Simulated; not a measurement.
# The first electron to leave Cu⁹⁺

Aim: remove one electron from each of the outer sub-shells of Cu⁹⁺ ([Ar] 3d2) in turn, let the ion relax, and find the cheapest removal. The parent's configuration is the lowest that an earlier search found at this level.

Program: a radial shooting solver on a logarithmic mesh, Libxc functionals. Level of theory: scalar-relativistic Kohn-Sham, LDA (Slater exchange, Perdew-Wang correlation), spin-polarised, spherical densities, finite nucleus; open shells are filled with parallel spins first. These are calculated values, not measurements, unless marked.

3 further runs of the same task are left out: 3 set aside as unsound or not needed.

## 1. What is computed

```
element            : copper (Z = 29)
charge             : +9
electrons          : 20
configuration      : [Ar] 3d2
nuclear rms radius : 3.8823 fm
```

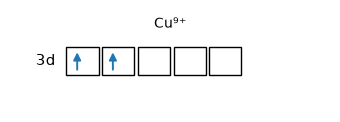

Outer shells as boxes.

In the logs a row gives level, spin channel, occupation and eigenvalue; Etot, Ekin, Encl (electron-nucleus), Eh (Hartree) and Exc are energies, all in hartree; err is the last residual, it the number of iterations.

## 2. The parent, Cu⁹⁺

The parent was computed earlier with the same settings: E = -1622.155499 hartree. Its outer levels (eV):

```tsv
level	occupation	energy (eV)
2p up	3	-1159.3
2p down	3	-1157.5
3s up	1	-329.00
3s down	1	-325.39
3p up	3	-285.04
3p down	3	-281.46
3d up	2	-215.29
3d down	0	-211.46
```

## 3. Remove 3d: [Ar] 3d1

The run's settings:

```text
Z 29
configuration [Ar] 3d1
relativity scalar-relativistic
functional lda,pw
spin polarised
nucleus finite rms 3.8823 fm
c 137.035999084
```

The log of the run:

```text
1s      1   1.0000        -334.81271846
2s      1   1.0000         -49.43338617
2p      1   3.0000         -44.13228188
3s      1   1.0000         -13.29211126
3p      1   3.0000         -11.67221847
3d      1   1.0000          -9.13438746
1s      2   1.0000        -334.81211829
2s      2   1.0000         -49.38718814
2p      2   3.0000         -44.09681731
3s      2   1.0000         -13.22112061
3p      2   3.0000         -11.60144944
3d      2   0.0000          -9.05747470
Etot -1613.6378138920431
Ekin 1638.1124996270776
Encl -3689.0502376706104
Eh 493.23169676213354
Exc -55.93177261064412
err 3.5724987129388036e-09
it 13
```

E − E(parent) = 231.78 eV.

## 4. Remove 3p: [Ne] 3s2 3p5 3d2

Settings, as their differences from step 3:

```diff
@@ -1,3 +1,3 @@
 Z 29
-configuration [Ar] 3d1
+configuration [Ne] 3s2 3p5 3d2
 relativity scalar-relativistic
```

The log of the run:

```text
1s      1   1.0000        -334.95607923
2s      1   1.0000         -49.41292928
2p      1   3.0000         -44.12960763
3s      1   1.0000         -13.33592487
3p      1   3.0000         -11.71704806
3d      1   2.0000          -9.16523379
1s      2   1.0000        -334.92513153
2s      2   1.0000         -49.29606267
2p      2   3.0000         -44.02694621
3s      2   1.0000         -13.11198090
3p      2   2.0000         -11.49443761
3d      2   0.0000          -8.93854952
Etot -1611.2403780459706
Ekin 1635.656963391063
Encl -3684.3776934154166
Eh 493.4865625574681
Exc -56.00621057908512
err 5.244242578153661e-09
it 13
```

E − E(parent) = 297.02 eV.

## 5. Remove 3s: [Ne] 3s1 3p6 3d2

The run's settings:

```text
Z 29
configuration [Ne] 3s1 3p6 3d2
relativity scalar-relativistic
functional lda,pw
spin polarised
nucleus finite rms 3.8823 fm
c 137.035999084
```

The log of the run:

```text
1s      1   1.0000        -334.92913385
2s      1   1.0000         -49.40842690
2p      1   3.0000         -44.11434577
3s      1   1.0000         -13.34061746
3p      1   3.0000         -11.71995920
3d      1   2.0000          -9.16945559
1s      2   1.0000        -334.89296376
2s      2   1.0000         -49.28713729
2p      2   3.0000         -44.01492822
3s      2   0.0000         -13.11334023
3p      2   3.0000         -11.49621308
3d      2   0.0000          -8.94223670
Etot -1609.622812027773
Ekin 1633.9060521244069
Encl -3681.1516201674804
Eh 493.6063088344016
Exc -55.98355281910135
err 5.299394793740662e-09
it 13
```

E − E(parent) = 341.03 eV.

## 6. Remove 2p: [He] 2s2 2p5 3s2 3p6 3d2

The run's settings:

```text
Z 29
configuration [He] 2s2 2p5 3s2 3p6 3d2
relativity scalar-relativistic
functional lda,pw
spin polarised
nucleus finite rms 3.8823 fm
c 137.035999084
```

The log of the run:

```text
1s      1   1.0000        -337.98930886
2s      1   1.0000         -51.14183280
2p      1   3.0000         -46.11501401
3s      1   1.0000         -13.61495547
3p      1   3.0000         -12.01755601
3d      1   2.0000          -9.48408976
1s      2   1.0000        -337.80027283
2s      2   1.0000         -50.78255073
2p      2   2.0000         -45.73040775
3s      2   1.0000         -13.44478877
3p      2   3.0000         -11.84311858
3d      2   0.0000          -9.29050489
Etot -1578.0437870610942
Ekin 1602.25644697159
Encl -3596.749791430585
Eh 470.48712828069677
Exc -54.03757088279623
err 5.082636105819396e-09
it 13
```

E − E(parent) = 1200.3 eV.

## 7. Summary of results

```tsv
case	final configuration	Δ-SCF (eV)	−ε of the level emptied (eV)
remove 3d	[Ar] 3d1	231.78	215.29
remove 3p	[Ne] 3s2 3p5 3d2	297.02	281.46
remove 3s	[Ne] 3s1 3p6 3d2	341.03	325.39
remove 2p	[He] 2s2 2p5 3s2 3p6 3d2	1200.3	1157.5
```

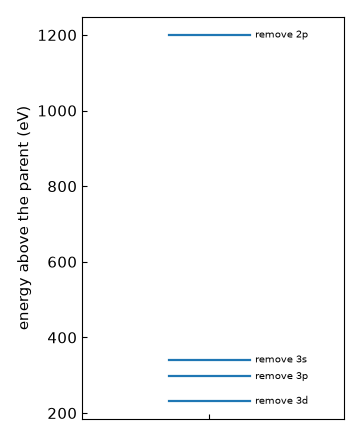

Cost of each removal (blue) and rearrangement (red).

What this shows: Removal from 3d costs least (231.78 eV), ahead of 3p (297.02 eV). 3d is also the highest occupied level of the parent. NIST lists 232.2 eV (semi-empirical), between the same two configurations. Open shells are spherical and high-spin; term and fine-structure splittings are not resolved.

Run times: 5 timed runs behind this took 0.11 to 0.12 s of wall time each (median 0.11 s), on one thread (processor not recorded).
